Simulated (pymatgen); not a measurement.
# Li₂VO₂F seen with X-rays and with neutrons

Li₂VO₂F, trigonal, space group P3̄m1 (No. 164); a = 2.976 Å and c = 14.518 Å (computed by DFT). The two patterns below are simulations from the same structure, for Cu Kα radiation (1.5418 Å) and neutrons of 1.1545 Å (without magnetic scattering). The axis d doesn’t depend on the wavelength, so lines of the same planes stand at the same place.

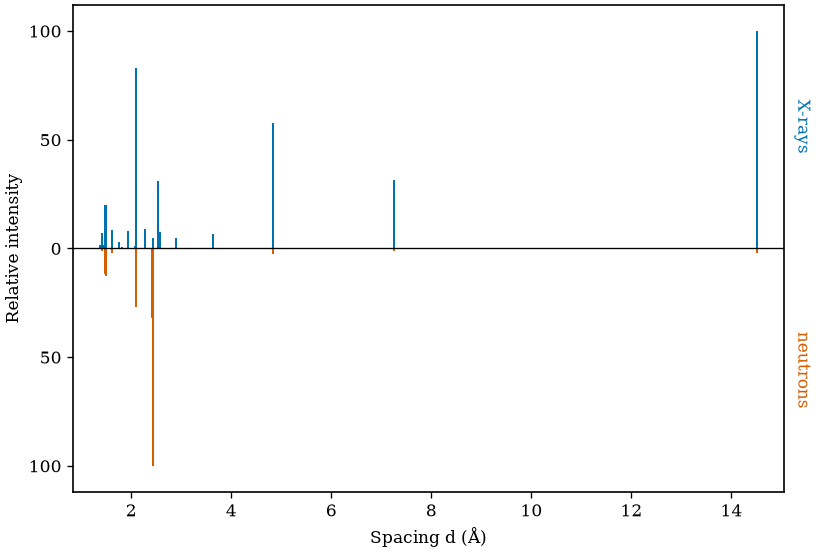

In the range that both cover, (001) (d = 14.518 Å) is the strongest line with X-rays and (102) (d = 2.429 Å) with neutrons. (102) goes from 5 % with X-rays to 100 % with neutrons. (001) goes from 100 % with X-rays to 2 % with neutrons. X-rays scatter from electrons, so V with 23 of them outweighs Li with 3, and the atoms' scattering falls off towards small d. Neutrons scatter from nuclei, without such a fall-off, and with scattering lengths that have nothing to do with the number of electrons: −0.4 fm for V, 5.7 fm for F, 5.8 fm for O and −1.9 fm for Li. The negative sign of V and Li means a phase opposite to that of the other nuclei. The X-ray pattern was computed with B factors of 0.6 to 0.9 Å², the neutron pattern with B factors of 0.9 to 1.6 Å². Both patterns are scaled to their strongest line in the range shown; lines under about 1 % are missing. The structure is taken as given: this run doesn't tell whether it is the form that the compound takes at room conditions.

What the underlying runs cost (pymatgen, Li2VO2F), all on 1 thread of Arm Neoverse V1, shared host:

| run | wall time |
| --- | --- |
| X-ray powder pattern | 1.5 s |
| neutron powder pattern | 1.5 s |
